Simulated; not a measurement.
# CuCH₃ (singlet): correlated methods under varied settings at distance Cu1–C2 = 4.088 Å

What do other methods and options give for CuCH₃ (singlet) at this geometry, and how long do they take?

Computed with an electronic-structure code, Gaussian basis. Level: the settings change from run to run.

17 further runs of the same task are left out: 17 that didn't finish.

## (1) The system

The geometry derives from a PBE0/def2-TZVP stationary point (not a proven minimum). One bond is set to the value named and the two fragments are kept rigid.

5 atoms, charge 0, spin multiplicity 1.

Atoms are counted from 1 here; the program's logs count them from 0.

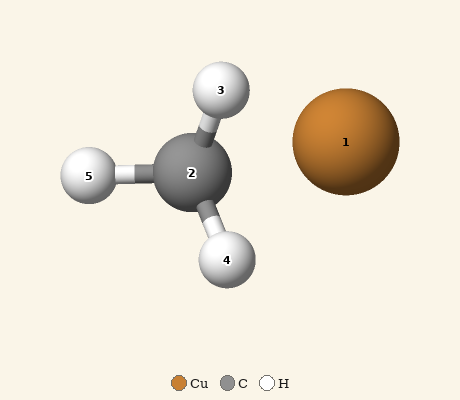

The structure; copper orange, carbon grey, hydrogen white; atoms are numbered from 1 in the order of the file.

## (2) CCSD/def2-SVP

The input, in.yaml:

```yaml
crystal:
  periodic: [false, false, false]
  atoms:
    - {symbol: Cu, position_ang: [-0.795591, 0.006139, 0.004885]}
    - {symbol: C, position_ang: [3.292210, -0.025402, -0.020214]}
    - {symbol: H, position_ang: [3.634768, -1.061546, -0.017225]}
    - {symbol: H, position_ang: [3.652211, 0.493024, 0.870057]}
    - {symbol: H, position_ang: [3.641152, 0.484203, -0.919932]}
basis:
  gaussian: {orbitals: def2-SVP}
magnetization: {spin_polarized: true, initial_magnetization: 0}
hamiltonian: {xc: {name: B3LYP}}
correlation: {method: ccsd, electrons: outside_noble_gas}
```

Command:

```sh
$ dft run in.yaml --threads 1 --pin off --events-out ev --progress --plain --max-ram 2393MiB
```

What it wrote, shortened:

```text
Functional definition: B3LYP
  name "B3LYP"
  cite "Stephens, Devlin, Chabalowski & Frisch, J. Phys. Chem. 98, 11623 (1994) doi:10.1021/j100096a001"
  cite "Becke, Phys. Rev. A 38, 3098 (1988) doi:10.1103/PhysRevA.38.3098"
  cite "Lee, Yang & Parr, Phys. Rev. B 37, 785 (1988) doi:10.1103/PhysRevB.37.785"
  cite "Vosko, Wilk & Nusair, Can. J. Phys. 58, 1200 (1980) doi:10.1139/p80-159"
[...]
656 factors; integrals over basis functions are off by at most 4.3e-4 eV
[...]
mean field -45717.44529569 eV, -1680.0851262192 hartree, gradient 2.7e-6 eV, S^2 0.923683; 10 other end points of the search recorded, 0 dependent functions left out
10 core orbitals not correlated: weight in the atoms' cores, before any rotation towards them, 1.000 or more for the frozen orbitals, at most 0.000 for the correlated occupied ones
reference -45666.12514008 eV, -1678.1991452864 hartree; 9, 9 occupied and 41, 41 virtual orbitals, 656 factors
second order -11.50194097 eV of doubles, -0.38993090 eV of singles
cycle   1  -10.61333795 eV  change     1.2e0 eV  update   1.3e-1
[...]
cycle  18  -11.23666706 eV  change   -2.0e-5 eV  update   1.9e-5
Total energy: -45677.36180714 eV, -1678.6120851845 hartree
```

Wall time 17 s (1 thread of Arm Neoverse V1, shared host).

From the report: ⟨S²⟩ of the determinant 0.924 (pure singlet: 0.00); correlation -11.2367 eV; T1 0.019; largest double amplitude 0.04. The determinant is far from a pure spin state, so its energy mixes those of several spin states (harmless only where they are near-degenerate, as at dissociation). The orbitals are Kohn-Sham ones, so correlation energy and T1 don't compare with those on Hartree-Fock orbitals.

## (3) CASSCF(4,9)/STO-3G

Edit in.yaml of step 2 so:

```diff
@@ -9,5 +9,4 @@
 basis:
-  gaussian: {orbitals: def2-SVP}
-magnetization: {spin_polarized: true, initial_magnetization: 0}
-hamiltonian: {xc: {name: B3LYP}}
-correlation: {method: ccsd, electrons: outside_noble_gas}
+  gaussian: {orbitals: STO-3G, fitting: {mean_field: def2-universal-jkfit}}
+correlation: {active_space: {window: {electrons: 4, orbitals: 9}}}
+output: {forces: true}
```

Launched as before.

What it wrote, shortened:

```text
Functional definition: HF
  name "HF"
  cite "Fock, Z. Phys. 61, 126 (1930) doi:10.1007/BF01340294"
  parent pbe
[...]
393 factors; integrals over basis functions are off by at most 1.5e-2 eV
[...]
mean field -45149.06370058 eV, -1659.1974878619 hartree, gradient 1.3e-6 eV, S^2 0.000000; 12 other end points of the search recorded, 0 dependent functions left out
reference -45149.06370058 eV, -1659.1974878619 hartree; 19, 19 occupied and 7, 7 virtual orbitals, 393 factors
state -45157.75788173 eV, -1659.5169931259 hartree
[...]
WARN: the results are in doubt because the forces break the atoms' symmetry
Total energy: -45157.75788173 eV, -1659.5169931259 hartree
Atom 0 at    -0.795591     0.006139     0.004885 Å, force     0.029940    -0.000235    -0.000200 eV/Å
Atom 1 at     3.292210    -0.025402    -0.020214 Å, force     2.006023    -0.014794    -0.010025 eV/Å
Atom 2 at     3.634768    -1.061546    -0.017225 Å, force    -0.678382     0.023289     0.001826 eV/Å
Atom 3 at     3.652211     0.493024     0.870057 Å, force    -0.679283    -0.002910    -0.010881 eV/Å
Atom 4 at     3.641152     0.484203    -0.919932 Å, force    -0.678297    -0.005349     0.019280 eV/Å
Dipole moment:     0.085425    -0.000595    -0.000306 e Å
In doubt: the forces break the atoms' symmetry
```

It took 16 s on 1 thread of Arm Neoverse V1, shared host.

From the report: 1,296 determinants; active occupations 1.00, 1.00, 1.00, 1.00, 0.00, 0.00, 0.00, 0.00, 0.00. The program marks this result as in doubt; its last lines say why.

## (4) BCCD(T)/def2-SVP

Edit in.yaml of step 3 so:

```diff
@@ -9,4 +9,5 @@
 basis:
-  gaussian: {orbitals: STO-3G, fitting: {mean_field: def2-universal-jkfit}}
-correlation: {active_space: {window: {electrons: 4, orbitals: 9}}}
-output: {forces: true}
+  gaussian: {orbitals: def2-SVP}
+magnetization: {spin_polarized: false}
+hamiltonian: {xc: {name: PBE}}
+correlation: {method: bccd_t, electrons: valence, diis_vectors: 2}
```

Same command.

What it wrote, shortened:

```text
Functional definition: PBE
  name "PBE"
  cite "Perdew, Burke & Ernzerhof, Phys. Rev. Lett. 77, 3865 (1996) doi:10.1103/PhysRevLett.77.3865"
  parent pbe
[...]
656 factors; integrals over basis functions are off by at most 4.3e-4 eV
[...]
mean field -45706.89858756 eV, -1679.6975418444 hartree, gradient 7.7e-6 eV, S^2 0.000000; 9 other end points of the search recorded, 0 dependent functions left out; unrestricted orbitals would lower it
unrestricted determinant -45666.50996303 eV, -1678.2132872691 hartree, S^2 0.9906
6 core orbitals not correlated: weight in the atoms' cores, before any rotation towards them, 1.000 or more for the frozen orbitals, at most 0.000 for the correlated occupied ones
reference -45663.10636236 eV, -1678.0882072516 hartree; 13, 13 occupied and 41, 41 virtual orbitals, 656 factors
second order -16.10008043 eV of doubles, -0.81280769 eV of singles
cycle   1  -14.07814442 eV  change    3.6e-1 eV  update   1.6e-1
[...]
cycle  28  -15.60777439 eV  change    6.1e-6 eV  update   7.5e-6
perturbative correction -1.07299513 eV, -0.0394318436 hartree
WARN: these amplitudes may be one of several solutions (largest doubles amplitude 0.57, level shift 5.73 eV)
Total energy: -45679.78713187 eV, -1678.7012142246 hartree
```

Run time: 13 s. Hardware: 1 thread of Arm Neoverse V1, shared host.

From the report: correlation -16.6808 eV; largest double amplitude 0.57. The report flags that the cluster equations may have other roots.

## (5) BCCD on RHF/def2-SVP

Edit in.yaml of step 4 so:

```diff
@@ -11,3 +11,4 @@
 magnetization: {spin_polarized: false}
-hamiltonian: {xc: {name: PBE}}
-correlation: {method: bccd_t, electrons: valence, diis_vectors: 2}
+correlation: {method: bccd, electrons: outside_noble_gas}
+scf: {lower_state_search: off}
+output: {forces: true}
```

Same command.

What it wrote, shortened:

```text
Functional definition: HF
  name "HF"
  cite "Fock, Z. Phys. 61, 126 (1930) doi:10.1007/BF01340294"
  parent pbe
[...]
656 factors; integrals over basis functions are off by at most 4.3e-4 eV
[...]
mean field -45664.00229903 eV, -1678.1211323169 hartree, gradient 3.3e-6 eV, S^2 0.000000; 0 other end points of the search recorded, 0 dependent functions left out; unrestricted orbitals would lower it
10 core orbitals not correlated: weight in the atoms' cores, before any rotation towards them, 1.000 or more for the frozen orbitals, at most 0.000 for the correlated occupied ones
reference -45664.00229903 eV, -1678.1211323169 hartree; 9, 9 occupied and 41, 41 virtual orbitals, 656 factors
second order -12.92268291 eV of doubles, -0.00000000 eV of singles
cycle   1  -11.75330191 eV  change   -1.3e-1 eV  update   1.4e-1
[...]
cycle  19  -12.97591590 eV  change    4.0e-6 eV  update   1.5e-6
WARN: these amplitudes may be one of several solutions (largest doubles amplitude 0.57, level shift 3.92 eV)
[...]
Total energy: -45676.97821493 eV, -1678.5979884310 hartree
Atom 0 at    -0.795591     0.006139     0.004885 Å, force     0.353133    -0.002725    -0.002168 eV/Å
Atom 1 at     3.292210    -0.025402    -0.020214 Å, force     1.294739    -0.009987    -0.007950 eV/Å
Atom 2 at     3.634768    -1.061546    -0.017225 Å, force    -0.552502    -0.413750     0.005452 eV/Å
Atom 3 at     3.652211     0.493024     0.870057 Å, force    -0.545448     0.215015     0.364324 eV/Å
Atom 4 at     3.641152     0.484203    -0.919932 Å, force    -0.549921     0.211447    -0.359658 eV/Å
Dipole moment:    -0.052455     0.000405     0.000322 e Å
Checks for a lower state left out: starts, cluster_reference, orbital_swaps, neighbouring_geometries, increment
```

Run time: 6.5 s. Hardware: 1 thread of Arm Neoverse V1, shared host.

From the report: correlation -12.9759 eV; largest double amplitude 0.57. The report flags that the cluster equations may have other roots.

## (6) CCSD(T)/def2-SVP

Edit in.yaml of step 5 so:

```diff
@@ -10,5 +10,5 @@
   gaussian: {orbitals: def2-SVP}
-magnetization: {spin_polarized: false}
-correlation: {method: bccd, electrons: outside_noble_gas}
+magnetization: {spin_polarized: true, initial_magnetization: 0}
+hamiltonian: {xc: {name: r2SCAN}}
+correlation: {method: ccsd_t, electrons: outside_noble_gas}
 scf: {lower_state_search: off}
-output: {forces: true}
```

Launched as before.

What it wrote, shortened:

```text
Functional definition: r2SCAN
  name "r2SCAN"
  cite "Furness, Kaplan, Ning, Perdew & Sun, J. Phys. Chem. Lett. 11, 8208 (2020) doi:10.1021/acs.jpclett.0c02405"
  cite "Furness, Kaplan, Ning, Perdew & Sun, J. Phys. Chem. Lett. 11, 9248 (2020) doi:10.1021/acs.jpclett.0c03077"
  parent r2scan
[...]
656 factors; integrals over basis functions are off by at most 4.3e-4 eV
[...]
mean field -45713.84635014 eV, -1679.9528674098 hartree, gradient 3.0e-6 eV, S^2 0.000000; 0 other end points of the search recorded, 0 dependent functions left out
10 core orbitals not correlated: weight in the atoms' cores, before any rotation towards them, 1.000 or more for the frozen orbitals, at most 0.000 for the correlated occupied ones
reference -45663.37936531 eV, -1678.0982399248 hartree; 9, 9 occupied and 41, 41 virtual orbitals, 656 factors
second order -13.83298855 eV of doubles, -0.53268257 eV of singles
cycle   1  -12.33168381 eV  change   -1.1e-1 eV  update   1.4e-1
[...]
cycle  18  -13.59190784 eV  change    3.4e-6 eV  update   2.2e-6
perturbative correction -0.95235850 eV, -0.0349985292 hartree
WARN: these amplitudes may be one of several solutions (largest doubles amplitude 0.57, level shift 5.46 eV)
Total energy: -45677.92363164 eV, -1678.6327318541 hartree
Checks for a lower state left out: stability, starts, cluster_reference, orbital_swaps, neighbouring_geometries, increment
```

It took 8 s on 1 thread of Arm Neoverse V1, shared host.

From the report: ⟨S²⟩ of the determinant 0.000 (pure singlet: 0.00); correlation -14.5443 eV; T1 0.024; largest double amplitude 0.57. The orbitals are Kohn-Sham ones, so correlation energy and T1 don't compare with those on Hartree-Fock orbitals. The report flags that the cluster equations may have other roots.

## (7) CCSD(T) on RHF/def2-SVP

Edit in.yaml of step 6 so:

```diff
@@ -9,6 +9,5 @@
 basis:
-  gaussian: {orbitals: def2-SVP}
-magnetization: {spin_polarized: true, initial_magnetization: 0}
-hamiltonian: {xc: {name: r2SCAN}}
+  gaussian: {orbitals: def2-SVP, fitting: {mean_field: def2-universal-jkfit}}
+magnetization: {spin_polarized: false}
+hamiltonian: {pseudopotentials: {relativity: scalar}}
 correlation: {method: ccsd_t, electrons: outside_noble_gas}
-scf: {lower_state_search: off}
```

Same command.

What it wrote, shortened:

```text
Functional definition: HF
  name "HF"
  cite "Fock, Z. Phys. 61, 126 (1930) doi:10.1007/BF01340294"
  parent pbe
[...]
393 factors; integrals over basis functions are off by at most 2.6e-1 eV
[...]
mean field -45976.24556412 eV, -1689.5958606630 hartree, gradient 1.4e-6 eV, S^2 0.000000; 4 other end points of the search recorded, 0 dependent functions left out; unrestricted orbitals would lower it
determinant -45976.24556412 eV, -1689.5958606630 hartree, with singles and doubles -45989.34356588 eV, -1690.0772033493 hartree
determinant -45974.41565437 eV, -1689.5286127199 hartree, with singles and doubles -45987.74367218 eV, -1690.0184083402 hartree
determinant -45974.29485192 eV, -1689.5241733119 hartree, with singles and doubles -45985.33985603 eV, -1689.9300697261 hartree
[...]
unrestricted determinant -45978.80799182 eV, -1689.6900281438 hartree, S^2 0.9917
10 core orbitals not correlated: weight in the atoms' cores, before any rotation towards them, 1.000 or more for the frozen orbitals, at most 0.000 for the correlated occupied ones
reference -45976.24556412 eV, -1689.5958606630 hartree; 9, 9 occupied and 41, 41 virtual orbitals, 393 factors
second order -12.95144180 eV of doubles, -0.00000000 eV of singles
cycle   1  -11.82302604 eV  change   -2.3e-1 eV  update   1.4e-1
[...]
cycle  18  -13.07876405 eV  change   -6.0e-7 eV  update   1.3e-6
perturbative correction -0.93665483 eV, -0.0344214301 hartree
WARN: these amplitudes may be one of several solutions (largest doubles amplitude 0.59, level shift 4.07 eV)
Total energy: -45990.26098301 eV, -1690.1109178069 hartree
Relativity: scalar
```

It took 10 s on 1 thread of Arm Neoverse V1, shared host.

From the report: correlation -14.0154 eV; T1 0.043; largest double amplitude 0.59. The report flags that the cluster equations may have other roots.

## (8) CCSD(T) on UHF/6-31G*

Edit in.yaml of step 7 so:

```diff
@@ -9,5 +9,4 @@
 basis:
-  gaussian: {orbitals: def2-SVP, fitting: {mean_field: def2-universal-jkfit}}
-magnetization: {spin_polarized: false}
-hamiltonian: {pseudopotentials: {relativity: scalar}}
-correlation: {method: ccsd_t, electrons: outside_noble_gas}
+  gaussian: {orbitals: "6-31G*"}
+magnetization: {spin_polarized: true, initial_magnetization: 0}
+correlation: {method: ccsd_t, electrons: valence}
```

Same command.

What it wrote, shortened:

```text
Functional definition: HF
  name "HF"
  cite "Fock, Z. Phys. 61, 126 (1930) doi:10.1007/BF01340294"
  parent pbe
[...]
565 factors; integrals over basis functions are off by at most 6.5e-4 eV
[...]
mean field -45665.90147664 eV, -1678.1909258066 hartree, gradient 1.1e-9 eV, S^2 1.013299; 35 other end points of the search recorded, 0 dependent functions left out
determinant -45665.90147664 eV, -1678.1909258066 hartree, with singles and doubles -45676.64613607 eV, -1678.5857847580 hartree
determinant -45665.90025283 eV, -1678.1908808326 hartree, with singles and doubles -45676.64503126 eV, -1678.5857441570 hartree
determinant -45665.89702166 eV, -1678.1907620891 hartree, with singles and doubles -45676.64225767 eV, -1678.5856422293 hartree
determinant -45663.92305620 eV, -1678.1182201965 hartree, with singles and doubles -45675.29142064 eV, -1678.5359998840 hartree
[...]
determinant -45661.60849940 eV, -1678.0331618031 hartree, with singles and doubles -45674.82675661 eV, -1678.5189237959 hartree
determinant -45665.90147664 eV, -1678.1909258066 hartree, with singles and doubles -45676.64641119 eV, -1678.5857948683 hartree
determinant -45665.90025283 eV, -1678.1908808326 hartree, with singles and doubles -45676.64533915 eV, -1678.5857554717 hartree
determinant -45665.89702166 eV, -1678.1907620891 hartree, with singles and doubles -45676.64269448 eV, -1678.5856582817 hartree
6 core orbitals not correlated: weight in the atoms' cores, before any rotation towards them, 1.000 or more for the frozen orbitals, at most 0.000 for the correlated occupied ones
reference -45665.90147664 eV, -1678.1909258066 hartree; 13, 13 occupied and 38, 38 virtual orbitals, 565 factors
second order -10.52854662 eV of doubles, -0.00000000 eV of singles
cycle   1  -10.74493642 eV  change   -1.9e-6 eV  update   4.7e-6
perturbative correction -0.28720218 eV, -0.0105544855 hartree
Total energy: -45676.93361524 eV, -1678.5963494224 hartree
```

Run time: 74 s. Hardware: 1 thread of Arm Neoverse V1, shared host; peak memory 0.26 GiB.

From the report: ⟨S²⟩ of the determinant 1.013 (pure singlet: 0.00); correlation -11.0321 eV; T1 0.010; largest double amplitude 0.09. The determinant is far from a pure spin state, so its energy mixes those of several spin states (harmless only where they are near-degenerate, as at dissociation).

## (9) The runs in one table

 † marks a result that the program doubts.

| level | correlated | functions | energy (eV) | time |
| --- | --- | --- | --- | --- |
| CCSD/def2-SVP (on B3LYP orbitals) | outside noble gas | 60 | -45677.3618 | 17 s |
| CASSCF(4,9)/STO-3G † |  | 26 | -45157.7579 | 16 s |
| BCCD(T)/def2-SVP (on PBE orbitals) † | valence | 60 | -45679.7871 | 13 s |
| BCCD on RHF/def2-SVP † | outside noble gas | 60 | -45676.9782 | 6.5 s |
| CCSD(T)/def2-SVP (on r2SCAN orbitals) † | outside noble gas | 60 | -45677.9236 | 8 s |
| CCSD(T) on RHF/def2-SVP (relativity set) † | outside noble gas | 60 | -45990.2610 | 10 s |
| CCSD(T) on UHF/6-31G* | valence | 57 | -45676.9336 | 74 s |

## (10) Outcome

| quantity | value |
| --- | --- |
| runs | 7 |
| quickest | BCCD on RHF/def2-SVP †, 6.5 s |
| slowest | CCSD(T) on UHF/6-31G*, 74 s |

Total energies in different bases, with other cores or another treatment of relativity can't be set against each other. CCSD(T) on UHF/6-31G* took 11 times as long as BCCD on RHF/def2-SVP †; the jobs differ in more than the method.
